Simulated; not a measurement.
## CH$_{2}$OSSi: single-point calculation

- system: CH$_{2}$OSSi, SMILES C#[Si]OS
- method: RKS wB97M-V/def2-TZVPP

The geometry is a minimum found at another level. The geometry comes from this level: PBE0-D4/def2-TZVP.

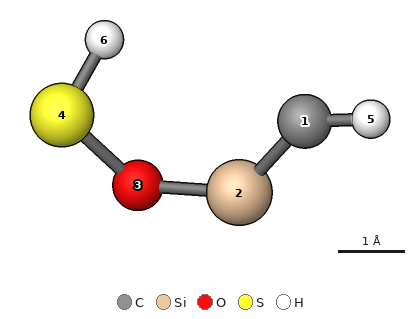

The structure as given in the input (ball-and-stick view, seen at a tilt; atoms are numbered from 1 in the order of the input). Bond lengths as drawn: C–H 1.08 Å, C–Si 1.66 Å, H–S 1.35 Å, O–S 1.67 Å and O–Si 1.64 Å.

Input file:
```yaml
crystal:
  periodic: [false, false, false]
  atoms:
    - {symbol: C, position_ang: [0.650509, 0.446644, -1.448857]}
    - {symbol: Si, position_ang: [-0.132407, -0.834901, -0.745304]}
    - {symbol: O, position_ang: [-0.761117, -1.062862, 0.750178]}
    - {symbol: S, position_ang: [-0.270519, -0.245701, 2.126814]}
    - {symbol: H, position_ang: [1.102202, 0.698367, -2.399459]}
    - {symbol: H, position_ang: [-0.588667, 0.998455, 1.716629]}
basis:
  gaussian: {orbitals: def2-TZVPP}
hamiltonian: {xc: {name: wB97M-V}}
```

Hardware: 2 threads of Intel Xeon @ 2.50GHz, 11 GiB of memory available, shared host.

Command:
```bash
dft run in.yaml --threads 2 --pin off --events-out ev --progress --plain --max-ram 4352MiB
```

The program's output:
```
Functional definition: wB97M-V
  name "wB97M-V"
  cite "Mardirossian & Head-Gordon, J. Chem. Phys. 144, 214110 (2016) doi:10.1063/1.4952647"
  cite "Becke, J. Chem. Phys. 107, 8554 (1997) doi:10.1063/1.475007"
  cite "Vydrov & Van Voorhis, J. Chem. Phys. 133, 244103 (2010) doi:10.1063/1.3521275"
  # Of w^i u^j: cxij and so on, Table III.
  parameter omega = 0.3/bohr
  parameter cx = 0.15
  parameter cx01 = 1.007
  parameter cx10 = 0.259
  parameter css00 = 0.443
  parameter css04 = -1.437
  parameter css10 = -4.535
  parameter css20 = -3.390
  parameter css43 = 4.278
  parameter cos00 = 1.000
  parameter cos10 = 1.358
  parameter cos20 = 2.924
  parameter cos21 = -8.812
  parameter cos60 = -1.390
  parameter cos61 = 9.142
  parameter b = 6.0
  parameter c = 0.01
  gx(w, u) = 1 - cx + cx01*u + cx10*w
  gss(w, u) = css00 + css04*u^4 + css10*w + css20*w^2 + css43*w^4*u^3
  gos(w, u) = cos00 + cos10*w + (cos20 + cos21*u)*w^2 + (cos60 + cos61*u)*w^6
  exchange = spin_sum(e_x_unif_sr(omega)*gx(b97_w, b97_u_x)) + cx*exact_x_sr(omega) + exact_x_lr(omega)
  correlation = spin_sum(e_c_pw_mod_same_spin*gss(b97_w, b97_u_same))
      + integral(e_c_pw_mod_opposite_spin*gos(b97_w_opposite, b97_u_opposite)) + vv10(b, c)
1031 factors; their error is unknown
204 factors; integrals over basis functions are off by at most 1.1e-5 eV
mean field evaluation 1: about -21817.0255 eV, gradient 5.8e1 eV
mean field evaluation 2: about -21810.1565 eV, gradient 7.2e1 eV
mean field evaluation 4: about -21824.9317 eV, gradient 7.6e0 eV
mean field evaluation 8: about -21825.0690 eV, gradient 1.2e-1 eV
mean field evaluation 16: about -21825.0833 eV, gradient 2.1e-3 eV
mean field -21825.08330000 eV, -802.0570177023 hartree, gradient 1.5e-5 eV, S^2 0.000000; 0 other end points of the search recorded, 0 dependent functions left out
reference -21825.08334200 eV, -802.0570192457 hartree; 23, 23 occupied and 151, 151 virtual orbitals, 1031 factors
Total energy: -21825.08334200 eV, -802.0570192457 hartree
```

Results in brief:

```csv
quantity,value
outcome,converged
total energy,−21825.0833 eV
SCF solution under orbital rotations,stable
wall time,13 s (CPU time 23 s)
peak memory,0.47 GiB
```
